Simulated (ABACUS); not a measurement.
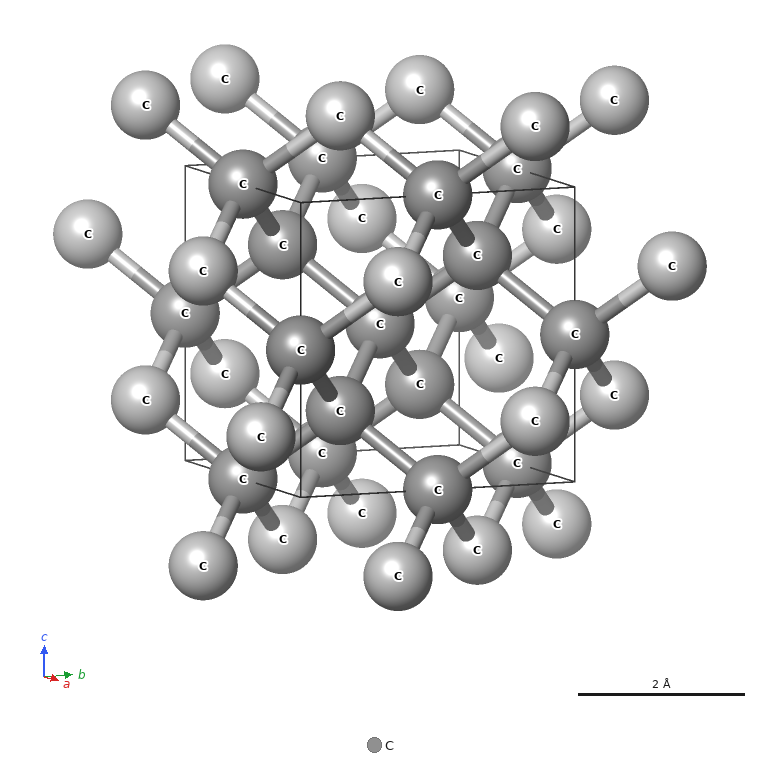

*The structure (ball-and-stick view of the cell 4 times as large as that of the calculation, set on its symmetry axes, seen slightly off an axis; neighbours outside the cell are drawn fainter).*

## Single-point calculation at one volume of an equation of state of C (part 1 of 2)

System: C (Fd-3m, 2 atoms in the cell).
Method: Kohn-Sham DFT of a periodic cell, PBE, PseudoDojo NC SR 0.4.1 PBE standard, no spin polarisation (ABACUS 3.10.1).

The structure derives from an entry of the Crystallography Open Database. It belongs to a series of runs on one base structure; here: volume scaled by 1.02.

### Input
```
INPUT_PARAMETERS
suffix              C
calculation         scf
basis_type          lcao
pseudo_dir          ./
orbital_dir         ./
symmetry            1
dft_functional      pbe
ecutwfc             100
pseudo_rcut         10
nspin               1
nbands              8
ks_solver           genelpa
smearing_method     fd
smearing_sigma      0.00367493
scf_thr             1e-07
scf_nmax            100
mixing_type         broyden
mixing_beta         0.7
cal_force           1
cal_stress          1
out_mul             1
```

### File STRU
```
ATOMIC_SPECIES
C 12.0110 C.upf

NUMERICAL_ORBITAL
C_confined-atom_6au_1s1p.orb

LATTICE_CONSTANT
1.8897261246

LATTICE_VECTORS
0.0000000000 1.7951807415 1.7951807415
1.7951807415 0.0000000000 1.7951807415
1.7951807415 1.7951807415 0.0000000000

ATOMIC_POSITIONS
Direct

C
0.0
2
0.7500000000 0.7500000000 0.7500000000 1 1 1
0.5000000000 0.5000000000 0.5000000000 1 1 1
```

### File KPT
```
K_POINTS
0
Gamma
13 13 13 0 0 0
```

Hardware: 4 threads of AMD EPYC (Zen 3), 24 GiB of memory available, shared host.

Launch command:
```bash
OMP_NUM_THREADS=1 mpirun -np 4 abacus > log
```

### Output
```
ABACUS v3.10.1

               Atomic-orbital Based Ab-initio Computation at UStc

 ------------------------------------------------------------------------------------

 READING GENERAL INFORMATION
                           global_out_dir = OUT.C/
                           global_in_card = INPUT
                               pseudo_dir = ./
                              orbital_dir = ./
                                    DSIZE = 4
                                    GSIZE = 1

 READING UNITCELL INFORMATION
                                    ntype = 1
                  lattice constant (Bohr) = 1.88973
              lattice constant (Angstrom) = 1

 READING ATOM TYPE 1
                               atom label = C
                      L=0, number of zeta = 1
                      L=1, number of zeta = 1
             number of atom for this type = 2

                        TOTAL ATOM NUMBER = 2
DIRECT COORDINATES
    atom                   x                   y                   z     mag                  vx                  vy                  vz
taud_C1            0.7500000000        0.7500000000        0.7500000000  0.0000        0.0000000000        0.0000000000        0.0000000000
taud_C2            0.5000000000        0.5000000000        0.5000000000  0.0000        0.0000000000        0.0000000000        0.0000000000

                          Volume (Bohr^3) = 78.082
                             Volume (A^3) = 11.5706

 Lattice vectors: (Cartesian coordinate: in unit of a_0)
                   +0            +1.79518            +1.79518
             +1.79518                  +0            +1.79518
             +1.79518            +1.79518                  +0
 Reciprocal vectors: (Cartesian coordinate: in unit of 2 pi/a_0)
            -0.278523           +0.278523           +0.278523
            +0.278523           -0.278523           +0.278523
            +0.278523           +0.278523           -0.278523
 The esolver type has been set to : ksdft_lcao

                PAO radial cut off (Bohr) = 10

 Read in pseudopotential file is C.upf
                     pseudopotential type = NC
          exchange-correlation functional = PBE
                 nonlocal core correction = 1
                        valence electrons = 4
                                     lmax = 1
                           number of zeta = 2
                     number of projectors = 4
                           L of projector = 0
                           L of projector = 0
                           L of projector = 1
                           L of projector = 1
     initial pseudo atomic orbital number = 8

 SETUP THE ELECTRONS NUMBER
             electron number of element C = 4
       total electron number of element C = 8
            AUTOSET number of electrons:  = 8
                           occupied bands = 4
                                   NLOCAL = 8
                                   NBANDS = 8
                                   NBANDS = 8
                                   NLOCAL = 8

 SETUP THE PLANE WAVE BASIS
 energy cutoff for charge/potential (unit:Ry) = 400
            fft grid for charge/potential = [ 32, 32, 32 ]
                        fft grid division = [ 4, 4, 4 ]
        big fft grid for charge/potential = [ 8, 8, 8 ]
                                     nbxx = 128
                                     nrxx = 8192

 SETUP PLANE WAVES FOR CHARGE/POTENTIAL
                    number of plane waves = 10489
                         number of sticks = 637

 PARALLEL PW FOR CHARGE/POTENTIAL
     PROC   COLUMNS(POT)             PW
        1            160           2624
        2            159           2622
        3            159           2622
        4            159           2621
 --------------- sum -------------------
        4            637          10489
                            number of |g| = 157
                                  max |g| = 35.995
                                  min |g| = 0

----------- Double Check Mixing Parameters Begin ------------
mixing_type: broyden
mixing_beta: 0.7
mixing_gg0: 1
mixing_gg0_min: 0.1
mixing_ndim: 8
----------- Double Check Mixing Parameters End ------------

 LATTICE VECTORS: (CARTESIAN COORDINATE: IN UNIT OF A0)
                   +0            +1.79518            +1.79518
             +1.79518                  +0            +1.79518
             +1.79518            +1.79518                  +0
                       right hand lattice = 1
                                   NORM_A = 2.53877
                                   NORM_B = 2.53877
                                   NORM_C = 2.53877
                           ALPHA (DEGREE) = 60
                           BETA  (DEGREE) = 60
                           GAMMA (DEGREE) = 60

 The lattice vectors have been changed (STRU_SIMPLE.cif)

(for optimal symmetric configuration:)
                             BRAVAIS TYPE = 3
                     BRAVAIS LATTICE NAME = 03. Cubic F (face-centered)
                                    ibrav = 3
                                    IBRAV = 3
                                  BRAVAIS = FACE CENTERED CUBIC
                       LATTICE CONSTANT A = 3.59036
Original cell was already a primitive cell.
                        ROTATION MATRICES = 48
              PURE POINT GROUP OPERATIONS = 24
                   SPACE GROUP OPERATIONS = 48
                                       C2 = 3
                                       C3 = 8
                                       C4 = 0
                                       C6 = 0
                                       S1 = 6
                                       S3 = 0
                                       S4 = 6
                                       S6 = 0
                              POINT GROUP = T_d
               POINT GROUP IN SPACE GROUP = O_h

 SETUP K-POINTS
                                    nspin = 1
                   Input type of k points = Monkhorst-Pack(Gamma)
                                   nkstot = 2197
                       right hand lattice = 1
(for reciprocal lattice: )
                             BRAVAIS TYPE = 2
                     BRAVAIS LATTICE NAME = 02. Cubic I (body-centered)
                                    ibrav = 2
                       right hand lattice = 1
(for k-lattice: )
                             BRAVAIS TYPE = 2
                     BRAVAIS LATTICE NAME = 02. Cubic I (body-centered)
                                    ibrav = 2
                       right hand lattice = 1
                        ROTATION MATRICES = 48
                               nkstot_ibz = 84
K-POINTS REDUCTION ACCORDING TO SYMMETRY
     IBZ    DIRECT_X    DIRECT_Y    DIRECT_Z  WEIGHT  ibz2bz
       1  0.00000000  0.00000000  0.00000000  0.0005       0
       2  0.07692308  0.07692308  0.07692308  0.0036       1
       3  0.15384615  0.15384615  0.15384615  0.0036       2
       4  0.23076923  0.23076923  0.23076923  0.0036       3
       5  0.30769231  0.30769231  0.30769231  0.0036       4
       6  0.38461538  0.38461538  0.38461538  0.0036       5
       7  0.46153846  0.46153846  0.46153846  0.0036       6
       8  0.07692308  0.07692308  0.00000000  0.0027      14
       9  0.15384615  0.15384615  0.07692308  0.0109      15
      10  0.23076923  0.23076923  0.15384615  0.0109      16
      11  0.30769231  0.23076923  0.30769231  0.0109      17
      12  0.38461538  0.38461538  0.30769231  0.0109      18
      13  0.46153846  0.46153846  0.38461538  0.0109      19
      14  0.46153846  0.46153846 -0.46153846  0.0109      20
      15  0.46153846  0.38461538  0.38461538  0.0109      21
      16  0.38461538  0.30769231  0.30769231  0.0109      22
      17  0.30769231  0.23076923  0.23076923  0.0109      23
      18  0.23076923  0.15384615  0.15384615  0.0109      24
      19  0.15384615  0.07692308  0.07692308  0.0055      25
      20  0.15384615  0.15384615  0.00000000  0.0027      28
      21  0.23076923  0.23076923  0.07692308  0.0109      29
      22  0.30769231  0.15384615  0.30769231  0.0109      30
      23  0.38461538  0.38461538  0.23076923  0.0109      31
      24  0.46153846  0.46153846  0.30769231  0.0109      32
      25 -0.38461538  0.46153846  0.46153846  0.0109      33
      26  0.38461538  0.38461538 -0.46153846  0.0109      34
      27  0.46153846  0.30769231  0.30769231  0.0109      35
      28  0.38461538  0.23076923  0.23076923  0.0109      36
      29  0.30769231  0.15384615  0.15384615  0.0055      37
      30  0.23076923  0.23076923  0.00000000  0.0027      42
[... 54 further k points ...]

                               nkstot now = 84
[... K-POINTS DIRECT COORDINATES: 84 rows ...]

           k-point number in this process = 84
       minimum distributed K point number = 84
[... stars of the k points ...]

[... K-POINTS CARTESIAN COORDINATES: 84 rows ...]

[... K-POINTS DIRECT COORDINATES: 84 rows ...]

 SETUP PLANE WAVES FOR WAVE FUNCTIONS
     energy cutoff for wavefunc (unit:Ry) = 100
              fft grid for wave functions = [ 32, 32, 32 ]
                    number of plane waves = 1989
                         number of sticks = 211

 PARALLEL PW FOR WAVE FUNCTIONS
     PROC   COLUMNS(POT)             PW
        1             54            497
        2             53            498
        3             52            497
        4             52            497
 --------------- sum -------------------
        4            211           1989

 SET NONLOCAL PSEUDOPOTENTIAL PROJECTORS
 max number of nonlocal projetors among all species is 4

 -------------------------------------------
 SELF-CONSISTENT
 -------------------------------------------

 SETUP SEARCHING RADIUS FOR PROGRAM TO SEARCH ADJACENT ATOMS
                  longest orb rcut (Bohr) = 6
   longest nonlocal projector rcut (Bohr) = 1.3
                     search radius (Bohr) = 14.6
              searching radius is (Bohr)) = 14.6
         searching radius unit is (Bohr)) = 1.89
                         PeriodicBoundary = 1
                        Radius(unit:lat0) = 7.73
                                   glayer = [ 5, 5, 5 ]
                             glayer_minus = [ 4, 4, 4 ]

Find the coordinate range of the input atom(unit:lat0).
                                  min_tau = [ -12.6, -12.6, -12.6 ]
                                  max_tau = [ 17.1, 17.1, 17.1 ]
                                BoxNumber = [ 9, 9, 9 ]

 SETUP EXTENDED REAL SPACE GRID FOR GRID INTEGRATION
                          real space grid = [ 32, 32, 32 ]
                 big cell numbers in grid = [ 8, 8, 8 ]
             meshcell numbers in big cell = [ 4, 4, 4 ]
                        extended fft grid = [ 13, 13, 13 ]
                dimension of extened grid = [ 35, 35, 35 ]
                            UnitCellTotal = 125
              Atom number in sub-FFT-grid = 2
    Local orbitals number in sub-FFT-grid = 8
                                ParaV.nnr = 1480
                                 init_chg = atomic

 LCAO ALGORITHM --------------- ION=   1  ELEC=   1--------------------------------

 Density error is 0.0666543034898
----------------------------------------------------------
     Energy           Rydberg                 eV
----------------------------------------------------------
 E_KohnSham     -23.9486684442       -325.8383503542
 E_Harris       -23.7841119290       -323.5994441039
 E_Fermi        1.1633898944         15.8287315590
```
